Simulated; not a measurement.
# AlPH (quartet): one geometry, many settings at distance P2–H3 = 1.605 Å

Aim: run AlPH (quartet) at one geometry under a spread of methods and options, and see what each costs and gives.

The runs use an electronic-structure code, Gaussian basis; the settings change from run to run.

12 further runs of the same task are left out: 10 that didn't finish, 2 set aside as unsound or not needed.

### Step 1. The system

The geometry derives from a PBE0/def2-TZVP stationary point (not a proven minimum). One bond is set to the value named and the two fragments are kept rigid.

3 atoms, charge 0, spin multiplicity 4.

Atoms are counted from 1 here; the program's logs count them from 0.

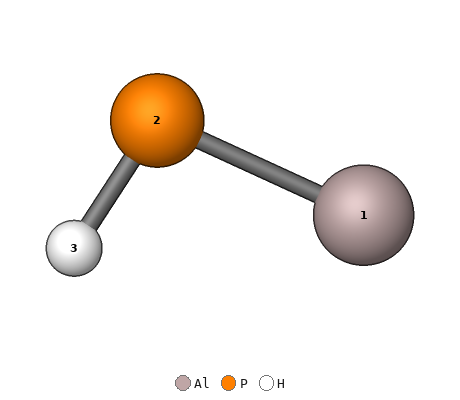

The structure; aluminium light grey, phosphorus orange, hydrogen white; atoms are numbered from 1 in the order of the file.

### Step 2. MP2 on ROHF/6-31G

in.yaml reads:

```yaml
crystal:
  periodic: [false, false, false]
  atoms:
    - {symbol: Al, position_ang: [0.000000, 0.031907, 1.301130]}
    - {symbol: P, position_ang: [0.000000, -0.076580, -1.088089]}
    - {symbol: H, position_ang: [0.000000, 1.499146, -1.393233]}
basis:
  gaussian: {orbitals: 6-31G, fitting: {mean_field: def2-universal-jkfit}}
magnetization: {spin_polarized: false, initial_magnetization: 3}
correlation: {method: mp2, electrons: outside_noble_gas}
scf: {lower_state_search: light}
```

Run with:

```bash
$ dft run in.yaml --threads 1 --pin off --events-out ev --progress --plain --max-ram 2393MiB
```

The log of the run:

```text
Functional definition: HF
  name "HF"
  cite "Fock, Z. Phys. 61, 126 (1930) doi:10.1007/BF01340294"
  parent pbe
  exchange = exact_x
  correlation = 0
274 factors; integrals over basis functions are off by at most 1.2e-1 eV
mean field evaluation 1: about -15865.5652 eV, gradient 5.8e0 eV
mean field evaluation 2: about -15866.1083 eV, gradient 2.4e0 eV
mean field evaluation 4: about -15866.2558 eV, gradient 9.3e-1 eV
mean field evaluation 8: about -15866.3264 eV, gradient 2.1e-6 eV
mean field evaluation 16: about -15866.3013 eV, gradient 1.1e0 eV
mean field -15866.32641896 eV, -583.0767413146 hartree, gradient 2.1e-6 eV, S^2 3.750000; 6 other end points of the search recorded, 0 dependent functions left out
mean field evaluation 32: about -15865.3784 eV, gradient 5.2e0 eV
10 core orbitals not correlated: weight in the atoms' cores, before any rotation towards them, 1.000 or more for the frozen orbitals, at most 0.000 for the correlated occupied ones
reference -15866.32641896 eV, -583.0767413146 hartree; 6, 3 occupied and 12, 15 virtual orbitals, 274 factors
second order -1.60193253 eV of doubles, -0.04178992 eV of singles
Total energy: -15867.97014141 eV, -583.1371470004 hartree
```

Run time: 0.48 s. Hardware: 1 thread of Arm Neoverse V2, shared host.

### Step 3. BCCD(T) on UHF/def2-SVPD

in.yaml reads:

```yaml
crystal:
  periodic: [false, false, false]
  atoms:
    - {symbol: Al, position_ang: [0.000000, 0.031907, 1.301130]}
    - {symbol: P, position_ang: [0.000000, -0.076580, -1.088089]}
    - {symbol: H, position_ang: [0.000000, 1.499146, -1.393233]}
basis:
  gaussian: {orbitals: def2-SVPD}
magnetization: {spin_polarized: true, initial_magnetization: 3}
correlation: {method: bccd_t, electrons: outside_noble_gas, diis_vectors: 12}
scf: {omitted_lower_state_checks: [cluster_reference]}
```

The command is unchanged.

The log of the run:

```text
Functional definition: HF
  name "HF"
  cite "Fock, Z. Phys. 61, 126 (1930) doi:10.1007/BF01340294"
  parent pbe
  exchange = exact_x
  correlation = 0
these checks for a lower state are left out or cut short: cluster_reference
508 factors; integrals over basis functions are off by at most 1.4e-3 eV
mean field evaluation 1: about -15861.8797 eV, gradient 6.3e0 eV
mean field evaluation 2: about -15861.8887 eV, gradient 6.3e0 eV
mean field evaluation 4: about -15862.9902 eV, gradient 1.8e0 eV
mean field evaluation 8: about -15863.2715 eV, gradient 4.7e-1 eV
mean field evaluation 16: about -15863.2934 eV, gradient 1.7e-6 eV
mean field evaluation 32: about -15863.2639 eV, gradient 6.7e-1 eV
mean field evaluation 64: about -15863.2934 eV, gradient 1.7e-6 eV
mean field -15863.29335634 eV, -582.9652783192 hartree, gradient 1.7e-6 eV, S^2 3.779682; 6 other end points of the search recorded, 0 dependent functions left out
10 core orbitals not correlated: weight in the atoms' cores, before any rotation towards them, 1.000 or more for the frozen orbitals, at most 0.000 for the correlated occupied ones
reference -15863.29335634 eV, -582.9652783192 hartree; 6, 3 occupied and 40, 43 virtual orbitals, 508 factors
second order -3.61037906 eV of doubles, -0.00000000 eV of singles
cycle   1  -4.21068901 eV  change   -6.0e-1 eV  update   7.8e-2
cycle   2  -4.46990993 eV  change   -2.6e-1 eV  update   3.9e-2
cycle   3  -4.50322291 eV  change   -3.3e-2 eV  update   2.0e-2
cycle   4  -4.50097971 eV  change    2.2e-3 eV  update   1.1e-2
cycle   5  -4.50346749 eV  change   -2.5e-3 eV  update   6.6e-3
cycle   6  -4.50297828 eV  change    4.9e-4 eV  update   3.2e-3
cycle   7  -4.50460305 eV  change   -1.6e-3 eV  update   1.5e-3
cycle   8  -4.50515815 eV  change   -5.6e-4 eV  update   5.8e-4
cycle   9  -4.50489521 eV  change    2.6e-4 eV  update   2.1e-4
cycle  10  -4.50493157 eV  change   -3.6e-5 eV  update   8.8e-5
cycle  11  -4.50498983 eV  change   -5.8e-5 eV  update   3.6e-5
cycle  12  -4.50497311 eV  change    1.7e-5 eV  update   1.5e-5
cycle  13  -4.50496653 eV  change    6.6e-6 eV  update   6.4e-6
perturbative correction -0.20266635 eV, -0.0074478508 hartree
Total energy: -15868.00098922 eV, -583.1382806366 hartree
Checks for a lower state left out: cluster_reference
```

Wall time 2.1 s (1 thread of Arm Neoverse V2, shared host).

From the report: ⟨S²⟩ of the determinant 3.780 (pure quartet: 3.75); correlation -4.7076 eV; largest double amplitude 0.04.

### Step 4. MRCISD+Q(5,4)/cc-pVDZ

in.yaml reads:

```yaml
crystal:
  periodic: [false, false, false]
  atoms:
    - {symbol: Al, position_ang: [0.000000, 0.031907, 1.301130]}
    - {symbol: P, position_ang: [0.000000, -0.076580, -1.088089]}
    - {symbol: H, position_ang: [0.000000, 1.499146, -1.393233]}
basis:
  gaussian: {orbitals: cc-pVDZ}
magnetization: {spin_polarized: false, initial_magnetization: 3}
correlation: {method: fic_mrcisd_q, electrons: outside_noble_gas, active_space: {window: {electrons: 5, orbitals: 4}, states: [{multiplicity: 4, weights: [0.5, 1, 0.5, 1]}]}}
```

Launched as before.

The log of the run:

```text
Functional definition: HF
  name "HF"
  cite "Fock, Z. Phys. 61, 126 (1930) doi:10.1007/BF01340294"
  parent pbe
  exchange = exact_x
  correlation = 0
775 factors; integrals over basis functions are off by at most 2.5e-7 eV
mean field evaluation 1: about -15867.3078 eV, gradient 6.2e0 eV
mean field evaluation 2: about -15867.3287 eV, gradient 6.3e0 eV
mean field evaluation 4: about -15868.0145 eV, gradient 1.3e0 eV
mean field evaluation 8: about -15868.1848 eV, gradient 3.7e-1 eV
mean field evaluation 16: about -15868.1905 eV, gradient 2.0e-6 eV
mean field evaluation 32: about -15868.0649 eV, gradient 6.7e-1 eV
mean field -15868.19050109 eV, -583.1452450691 hartree, gradient 2.1e-6 eV, S^2 3.750000; 6 other end points of the search recorded, 0 dependent functions left out
reference -15868.19050109 eV, -583.1452450691 hartree; 16, 13 occupied and 25, 28 virtual orbitals, 775 factors
state -15867.84546606 eV, -583.1325652656 hartree
state -15865.76812061 eV, -583.0562242286 hartree
state -15864.46732117 eV, -583.0084207309 hartree
state -15861.99313542 eV, -582.9174960815 hartree
contracted CI cycle   1: correlation 0.00000000 eV, 0.0000000000 hartree, residual 1.41e1 eV
contracted CI cycle   2: correlation -4.27092275 eV, -0.1569535161 hartree, residual 2.64e0 eV
contracted CI cycle   3: correlation -4.46028102 eV, -0.1639123042 hartree, residual 6.86e-1 eV
contracted CI cycle   4: correlation -4.47433933 eV, -0.1644289376 hartree, residual 2.01e-1 eV
contracted CI cycle   5: correlation -4.47555524 eV, -0.1644736215 hartree, residual 6.25e-2 eV
contracted CI cycle   6: correlation -4.47567697 eV, -0.1644780950 hartree, residual 2.12e-2 eV
contracted CI cycle   7: correlation -4.47569062 eV, -0.1644785967 hartree, residual 6.79e-3 eV
contracted CI cycle   8: correlation -4.47569205 eV, -0.1644786491 hartree, residual 2.24e-3 eV
contracted CI cycle   9: correlation -4.47569219 eV, -0.1644786544 hartree, residual 6.87e-4 eV
contracted CI cycle  10: correlation -4.47569221 eV, -0.1644786549 hartree, residual 2.24e-4 eV
state -15867.84546606 eV, -583.1325652656 hartree; corrected -15872.90019495 eV, -583.3183231262 hartree
contracted CI cycle   1: correlation 0.00000000 eV, 0.0000000000 hartree, residual 1.41e1 eV
contracted CI cycle   2: correlation -4.22170965 eV, -0.1551449679 hartree, residual 2.79e0 eV
contracted CI cycle   3: correlation -4.43632215 eV, -0.1630318319 hartree, residual 7.70e-1 eV
contracted CI cycle   4: correlation -4.45393325 eV, -0.1636790279 hartree, residual 2.28e-1 eV
contracted CI cycle   5: correlation -4.45576296 eV, -0.1637462684 hartree, residual 9.14e-2 eV
contracted CI cycle   6: correlation -4.45610842 eV, -0.1637589641 hartree, residual 4.57e-2 eV
contracted CI cycle   7: correlation -4.45619590 eV, -0.1637621788 hartree, residual 2.34e-2 eV
contracted CI cycle   8: correlation -4.45621788 eV, -0.1637629867 hartree, residual 1.07e-2 eV
contracted CI cycle   9: correlation -4.45622194 eV, -0.1637631357 hartree, residual 4.26e-3 eV
contracted CI cycle  10: correlation -4.45622256 eV, -0.1637631584 hartree, residual 1.62e-3 eV
contracted CI cycle  11: correlation -4.45622264 eV, -0.1637631616 hartree, residual 6.29e-4 eV
contracted CI cycle  12: correlation -4.45622266 eV, -0.1637631622 hartree, residual 2.75e-4 eV
state -15865.76812061 eV, -583.0562242286 hartree; corrected -15870.88586911 eV, -583.2442980168 hartree
contracted CI cycle   1: correlation 0.00000000 eV, 0.0000000000 hartree, residual 1.40e1 eV
contracted CI cycle   2: correlation -4.55429068 eV, -0.1673670953 hartree, residual 2.80e0 eV
contracted CI cycle   3: correlation -4.79594649 eV, -0.1762477826 hartree, residual 8.15e-1 eV
contracted CI cycle   4: correlation -4.81827561 eV, -0.1770683626 hartree, residual 2.82e-1 eV
contracted CI cycle   5: correlation -4.82109745 eV, -0.1771720635 hartree, residual 1.12e-1 eV
contracted CI cycle   6: correlation -4.82153905 eV, -0.1771882920 hartree, residual 4.24e-2 eV
contracted CI cycle   7: correlation -4.82160093 eV, -0.1771905658 hartree, residual 1.63e-2 eV
contracted CI cycle   8: correlation -4.82161137 eV, -0.1771909495 hartree, residual 7.40e-3 eV
contracted CI cycle   9: correlation -4.82161379 eV, -0.1771910384 hartree, residual 3.70e-3 eV
contracted CI cycle  10: correlation -4.82161437 eV, -0.1771910599 hartree, residual 1.71e-3 eV
contracted CI cycle  11: correlation -4.82161447 eV, -0.1771910636 hartree, residual 6.12e-4 eV
state -15864.46732117 eV, -583.0084207309 hartree; corrected -15870.14851509 eV, -583.2172007564 hartree
contracted CI cycle   1: correlation 0.00000000 eV, 0.0000000000 hartree, residual 1.36e1 eV
contracted CI cycle   2: correlation -4.43637983 eV, -0.1630339515 hartree, residual 2.85e0 eV
contracted CI cycle   3: correlation -4.70134957 eV, -0.1727714101 hartree, residual 9.69e-1 eV
contracted CI cycle   4: correlation -4.74392425 eV, -0.1743360005 hartree, residual 4.96e-1 eV
contracted CI cycle   5: correlation -4.76076285 eV, -0.1749548078 hartree, residual 3.91e-1 eV
contracted CI cycle   6: correlation -4.76949298 eV, -0.1752756340 hartree, residual 2.42e-1 eV
contracted CI cycle   7: correlation -4.77222020 eV, -0.1753758575 hartree, residual 1.24e-1 eV
contracted CI cycle   8: correlation -4.77302113 eV, -0.1754052913 hartree, residual 7.09e-2 eV
contracted CI cycle   9: correlation -4.77324154 eV, -0.1754133910 hartree, residual 3.45e-2 eV
contracted CI cycle  10: correlation -4.77329204 eV, -0.1754152469 hartree, residual 1.58e-2 eV
contracted CI cycle  11: correlation -4.77330247 eV, -0.1754156303 hartree, residual 6.92e-3 eV
contracted CI cycle  12: correlation -4.77330437 eV, -0.1754157000 hartree, residual 2.86e-3 eV
contracted CI cycle  13: correlation -4.77330466 eV, -0.1754157108 hartree, residual 1.17e-3 eV
contracted CI cycle  14: correlation -4.77330471 eV, -0.1754157128 hartree, residual 5.13e-4 eV
contracted CI cycle  15: correlation -4.77330472 eV, -0.1754157132 hartree, residual 2.31e-4 eV
state -15861.99313542 eV, -582.9174960815 hartree; corrected -15868.24442330 eV, -583.1472266739 hartree
Total energy: -15870.21821581 eV, -583.2197622107 hartree
```

It took 2.6 s on 1 thread of Arm Neoverse V2, shared host.

From the report: 3 determinants; active occupations (of the averaged states) 1.33, 1.33, 1.17, 1.17.

### Step 5. CCSDTQ on UHF/STO-3G

in.yaml reads:

```yaml
crystal:
  periodic: [false, false, false]
  atoms:
    - {symbol: Al, position_ang: [0.000000, 0.031907, 1.301130]}
    - {symbol: P, position_ang: [0.000000, -0.076580, -1.088089]}
    - {symbol: H, position_ang: [0.000000, 1.499146, -1.393233]}
basis:
  gaussian: {orbitals: STO-3G, point_charges: [{charge: -1.00, position_ang: [4.279, -0.428, 0.246]}]}
magnetization: {spin_polarized: true, initial_magnetization: 3}
correlation: {method: ccsdtq, electrons: outside_noble_gas}
output: {forces: true}
```

Launched as before.

The log of the run:

```text
Functional definition: HF
  name "HF"
  cite "Fock, Z. Phys. 61, 126 (1930) doi:10.1007/BF01340294"
  parent pbe
  exchange = exact_x
  correlation = 0
307 factors; integrals over basis functions are off by at most 3.5e-8 eV
mean field evaluation 1: about -15677.7231 eV, gradient 1.1e1 eV
mean field evaluation 2: about -15677.7739 eV, gradient 1.1e1 eV
mean field evaluation 4: about -15681.0159 eV, gradient 3.7e0 eV
mean field evaluation 8: about -15682.1786 eV, gradient 7.0e-1 eV
mean field evaluation 16: about -15677.7234 eV, gradient 1.1e1 eV
mean field evaluation 32: about -15681.5477 eV, gradient 5.0e0 eV
mean field evaluation 64: about -15681.8958 eV, gradient 3.9e-4 eV
mean field evaluation 96: about -15681.8958 eV, gradient 6.8e-4 eV
mean field evaluation 128: about -15677.7472 eV, gradient 1.1e-2 eV
mean field evaluation 160: about -15678.0936 eV, gradient 3.1e0 eV
mean field evaluation 192: about -15678.8954 eV, gradient 2.7e-2 eV
mean field -15682.19226663 eV, -576.3099360271 hartree, gradient 2.0e-6 eV, S^2 3.784923; 8 other end points of the search recorded, 0 dependent functions left out
determinant -15682.19226663 eV, -576.3099360271 hartree, with singles and doubles -15683.76194237 eV, -576.3676205463 hartree
determinant -15681.89582032 eV, -576.2990418259 hartree, with singles and doubles -15683.39542957 eV, -576.3541514494 hartree
determinant -15678.89565745 eV, -576.1887878741 hartree, with singles and doubles -15680.24589346 eV, -576.2384081322 hartree
determinant -15682.19226663 eV, -576.3099360271 hartree, with singles and doubles -15683.76206626 eV, -576.3676250995 hartree
determinant -15681.89582032 eV, -576.2990418259 hartree, with singles and doubles -15683.39590155 eV, -576.3541687945 hartree
10 core orbitals not correlated: weight in the atoms' cores, before any rotation towards them, 1.000 or more for the frozen orbitals, at most 0.000 for the correlated occupied ones
reference -15682.19226663 eV, -576.3099360271 hartree; 6, 3 occupied and 3, 6 virtual orbitals, 307 factors
second order -0.93485443 eV of doubles, -0.00000000 eV of singles
cycle   1  -1.26955501 eV  change   -3.3e-1 eV  update   6.7e-2
cycle   2  -1.55097605 eV  change   -2.8e-1 eV  update   3.6e-2
cycle   3  -1.58026848 eV  change   -2.9e-2 eV  update   1.4e-2
cycle   4  -1.58959208 eV  change   -9.3e-3 eV  update   7.9e-3
cycle   5  -1.59527814 eV  change   -5.7e-3 eV  update   4.2e-3
cycle   6  -1.59624865 eV  change   -9.7e-4 eV  update   2.0e-3
cycle   7  -1.59646771 eV  change   -2.2e-4 eV  update   1.1e-3
cycle   8  -1.59701161 eV  change   -5.4e-4 eV  update   6.3e-4
cycle   9  -1.59689246 eV  change    1.2e-4 eV  update   6.4e-4
cycle  10  -1.59676216 eV  change    1.3e-4 eV  update   2.2e-4
cycle  11  -1.59674621 eV  change    1.6e-5 eV  update   1.5e-4
cycle  12  -1.59675594 eV  change   -9.7e-6 eV  update   1.3e-4
cycle  13  -1.59683728 eV  change   -8.1e-5 eV  update   1.1e-4
cycle  14  -1.59683061 eV  change    6.7e-6 eV  update   9.5e-5
cycle  15  -1.59677767 eV  change    5.3e-5 eV  update   8.5e-5
cycle  16  -1.59676794 eV  change    9.7e-6 eV  update   4.9e-5
cycle  17  -1.59678592 eV  change   -1.8e-5 eV  update   3.2e-5
cycle  18  -1.59679749 eV  change   -1.2e-5 eV  update   2.0e-5
cycle  19  -1.59679813 eV  change   -6.4e-7 eV  update   1.1e-5
cycle  20  -1.59679511 eV  change    3.0e-6 eV  update   5.3e-6
cycle  21  -1.59679070 eV  change    4.4e-6 eV  update   3.1e-6
cycle  22  -1.59678924 eV  change    1.5e-6 eV  update   1.3e-6
cycle  23  -1.59678881 eV  change    4.3e-7 eV  update   4.7e-7
cycle  24  -1.59678876 eV  change    4.9e-8 eV  update   2.6e-7
cycle  25  -1.59678871 eV  change    4.4e-8 eV  update   1.4e-7
the calculation of the forces begins
mean field evaluation 224: about -15682.1809 eV, gradient 4.5e-2 eV
Total energy: -15683.78905535 eV, -576.3686169299 hartree
Atom 0 at     0.000000     0.031907     1.301130 Å, force     0.155189    -0.057299    -0.976282 eV/Å
Atom 1 at     0.000000    -0.076580    -1.088089 Å, force    -0.063972     2.679209     0.405125 eV/Å
Atom 2 at     0.000000     1.499146    -1.393233 Å, force     0.008448    -2.637140     0.516181 eV/Å
Dipole moment:     0.099407    -0.046594     0.334493 e Å
```

Wall time 44 s (1 thread of Arm Neoverse V2, shared host); peak memory 0.27 GiB.

From the report: ⟨S²⟩ of the determinant 3.785 (pure quartet: 3.75); correlation -1.5968 eV; T1 0.023; largest double amplitude 0.12.

### Step 6. All runs side by side

Where basis and cores are those of an earlier FCI/6-31G run (-15868.6912 eV), and the state is the same kind, the miss against it is given.

| level | correlated | functions | energy (eV) | from FCI (meV) | time |
| --- | --- | --- | --- | --- | --- |
| MP2 on ROHF/6-31G | outside noble gas | 28 | -15867.9701 | 721.1 | 0.48 s |
| BCCD(T) on UHF/def2-SVPD | outside noble gas | 56 | -15868.0010 |  | 2.1 s |
| MRCISD+Q(5,4)/cc-pVDZ (mean of several states) | outside noble gas | 41 | -15870.2182 |  | 2.6 s |
| CCSDTQ on UHF/STO-3G (beside a point charge) | outside noble gas | 19 | -15683.7891 |  | 44 s |

### Step 7. Outcome

| quantity | value |
| --- | --- |
| runs | 4 |
| quickest | MP2 on ROHF/6-31G, 0.48 s |
| slowest | CCSDTQ on UHF/STO-3G (beside a point charge), 44 s |

Total energies in different bases, with other cores or another treatment of relativity can't be set against each other. CCSDTQ on UHF/STO-3G (beside a point charge) took 92 times as long as MP2 on ROHF/6-31G; the jobs differ in more than the method.
